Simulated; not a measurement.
# LiMnO₂: spin-wave dispersion

LiMnO₂, trigonal, space group R3̄m (No. 166), with a = 3.022 Å and c = 14.650 Å. Magnons computed with PBEsol with a Hubbard term (U − J = 4.0 eV on Mn, a chosen value on which the result depends), from exchange couplings between the atomic moments.

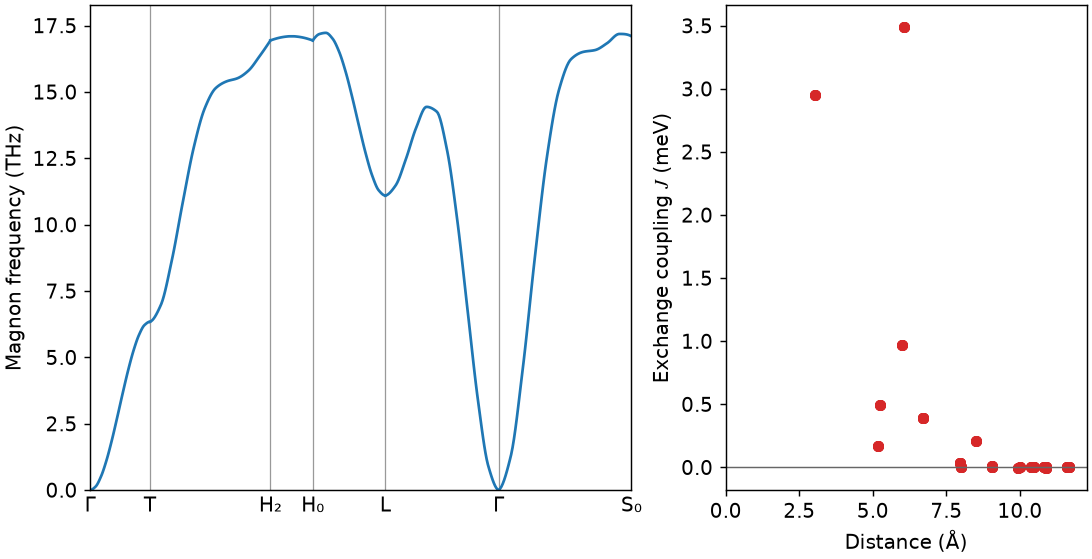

The order computed is ferromagnetic, with moments of 3.68 μB on Mn. Of the magnetic orders that were compared for this material it has the lowest energy; the real crystal may still order differently. The one branch reaches up to 17.23 THz, between H₀ and L, about 18 % of the way from H₀. From Γ towards T the energy starts as the square of the wavevector, as it should in a ferromagnet. The right-hand panel shows the strongest couplings. The largest, 3.5 meV between Mn atoms 6.04 Å apart, favours parallel moments. Energies are minus the sum of J e·e′ over all pairs, each counted twice, with unit vectors e. The energy of a magnon is set by couplings divided by the moment that turns. Here that is 4.0 μB an atom, more than the 3.7 μB inside the region counted as the atom: part of the spin density lies outside it. The calculation is adiabatic: no gap from magnetic anisotropy, and no damping, which in a metal can wash out the upper branches.

The structure is taken as given: this run doesn't tell whether it is the form that the compound takes at room conditions.

Measured cost: 65 s on 4 threads of Intel Xeon Platinum 8375C at 2.90GHz (Ice Lake), shared host (SCF, exchange couplings and bands, from a saved state, PBEsol+U, spin-polarised, LiMnO2, 4 atoms, k-mesh 10×10×10, cutoff 420 eV). The earlier runs whose files it reads are not counted.
